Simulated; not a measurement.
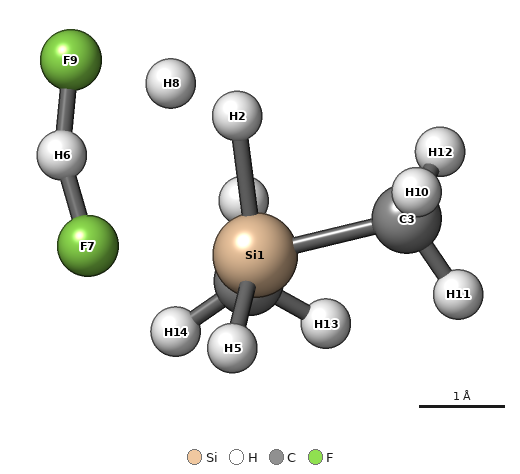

*The structure (ball-and-stick view, seen at a tilt; atoms are numbered from 1 in the order of the input).*

Bond lengths as drawn: C–H 1.09 to 1.10 Å, C–Si 1.86 to 1.89 Å, F–H 1.13 to 1.14 Å and H–Si 1.48 to 1.70 Å.

**Run report: C$_{2}$H$_{10}$F$_{2}$Si, single-point calculation**

The run: single-point calculation of C$_{2}$H$_{10}$F$_{2}$Si. Method and program: RKS PBE0-D4/def2-TZVPP.

The geometry is a transition state. The reaction was set up to form Si1–F7, H6–F9 and H2–H8 and to break Si1–H2, H6–F7 and H8–F9 (atoms counted from 1 in the order of the input); sticks are drawn by distance alone. The geometry comes from this level: PBE0-D4/def2-TZVP.

**Log**
```
Functional definition: PBE0
  name "PBE0"
  cite "Adamo & Barone, J. Chem. Phys. 110, 6158 (1999) doi:10.1063/1.478522"
  cite "Perdew, Burke & Ernzerhof, Phys. Rev. Lett. 77, 3865 (1996) doi:10.1103/PhysRevLett.77.3865"
  parent pbe
  parameter a = 0.25
  parameter kappa = 0.804
  parameter beta = 0.06672455060314922
  exchange = (1 - a)*pbe_x(kappa = kappa, mu = beta*pi^2/3) + a*exact_x
  correlation = pbe_c(beta = beta)
1553 factors; their error is unknown
mean field evaluation 1: about -15529.7594 eV, gradient 7.4e1 eV
mean field evaluation 2: about -15525.4776 eV, gradient 8.3e1 eV
mean field evaluation 4: about -15540.4556 eV, gradient 3.5e0 eV
mean field evaluation 8: about -15540.4704 eV, gradient 4.6e-2 eV
mean field evaluation 16: about -15540.4983 eV, gradient 1.0e-4 eV
mean field -15540.49828000 eV, -571.1027780618 hartree, gradient 2.1e-5 eV, S^2 0.000000; 0 other end points of the search recorded, 0 dependent functions left out
reference -15540.49831206 eV, -571.1027792402 hartree; 27, 27 occupied and 279, 279 virtual orbitals, 1553 factors
Total energy: -15540.72284244 eV, -571.1110305793 hartree
```

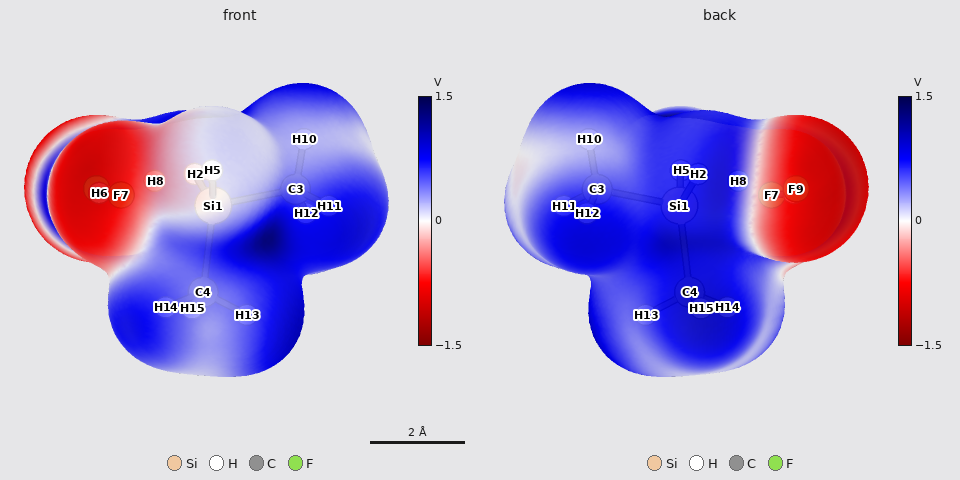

*The electrostatic potential painted on the density surface at 0.002 e/bohr³, seen at a tilt and from behind; red is negative and blue positive.*

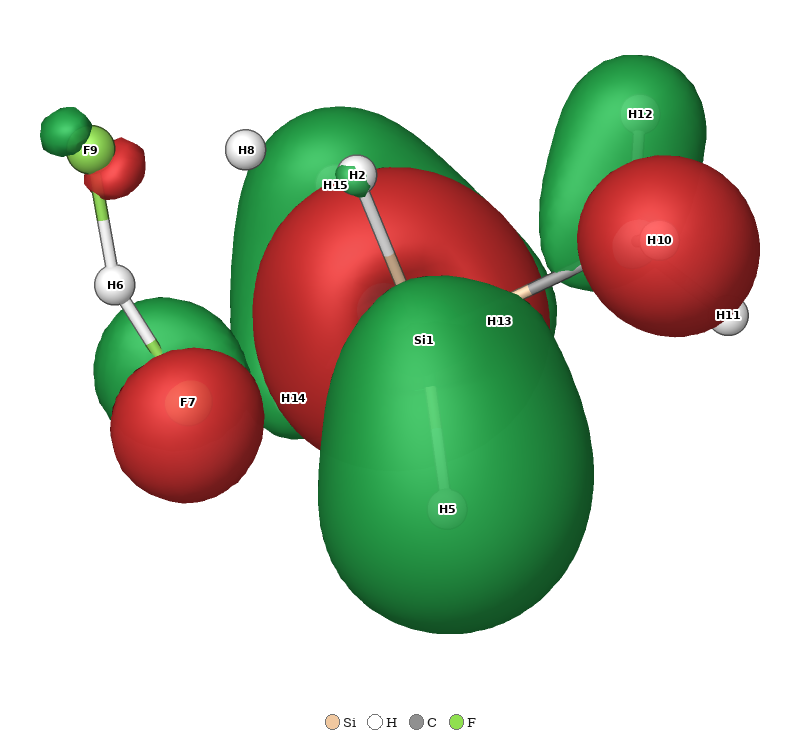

*One frontier orbital at ±0.08 Å⁻³ᐟ² (green and red are the two phases), seen from the side.*

The HOMO−1, at −9.29 eV. By Hirshfeld shares it lies mainly on C4 (30 %), Si1 (25 %) and H5 (15 %).

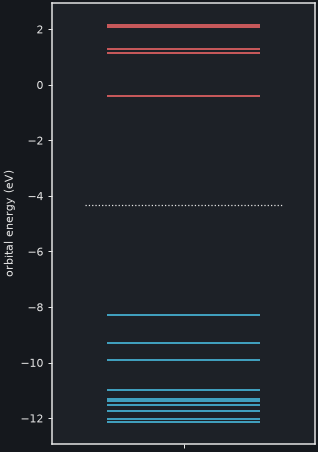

*Orbital energies near the frontier; the dotted line parts filled from empty levels, and levels within 0.02 eV of each other stand side by side.*

Highest filled −8.27 eV, lowest empty −0.41 eV, 7.86 eV apart.

This output came from the following input.

**Input**
```yaml
crystal:
  periodic: [false, false, false]
  atoms:
    - {symbol: Si, position_ang: [-0.349229, 0.311778, -0.343599]}
    - {symbol: H, position_ang: [-0.127973, 0.457637, 1.334131]}
    - {symbol: C, position_ang: [-1.761405, -0.807073, 0.220065]}
    - {symbol: C, position_ang: [0.941411, -0.795791, -1.095054]}
    - {symbol: H, position_ang: [-1.060929, 1.305309, -1.182148]}
    - {symbol: H, position_ang: [1.523616, 1.740302, 0.712012]}
    - {symbol: F, position_ang: [0.969625, 1.794333, -0.274136]}
    - {symbol: H, position_ang: [0.680289, 0.794547, 1.617182]}
    - {symbol: F, position_ang: [1.755159, 1.416968, 1.778507]}
    - {symbol: H, position_ang: [-2.516885, -0.253221, 0.783501]}
    - {symbol: H, position_ang: [-2.251276, -1.217272, -0.670432]}
    - {symbol: H, position_ang: [-1.416000, -1.640048, 0.837862]}
    - {symbol: H, position_ang: [0.456667, -1.608464, -1.641936]}
    - {symbol: H, position_ang: [1.604274, -0.251109, -1.766696]}
    - {symbol: H, position_ang: [1.552855, -1.247797, -0.309258]}
basis:
  gaussian: {orbitals: def2-TZVPP}
hamiltonian: {xc: pbe0, dispersion: d4}
output: {orbitals: {seedname: orbitals}}
```

Command:
```bash
dft run in.yaml --threads 8 --pin off --events-out ev --progress --plain --max-ram 19148MiB
```

**Summary**

```tsv
quantity	value
outcome	converged
total energy	−15540.7228 eV
mean-field energy	−15540.4983 eV
dispersion energy	−0.2245 eV
SCF solution under orbital rotations	stable
HOMO	−8.27 eV
LUMO	−0.41 eV
hardware	8 threads of Arm Neoverse N1, 23 GiB of memory available, shared host
wall time	3.7 s (CPU time 26 s)
peak memory	0.86 GiB
```
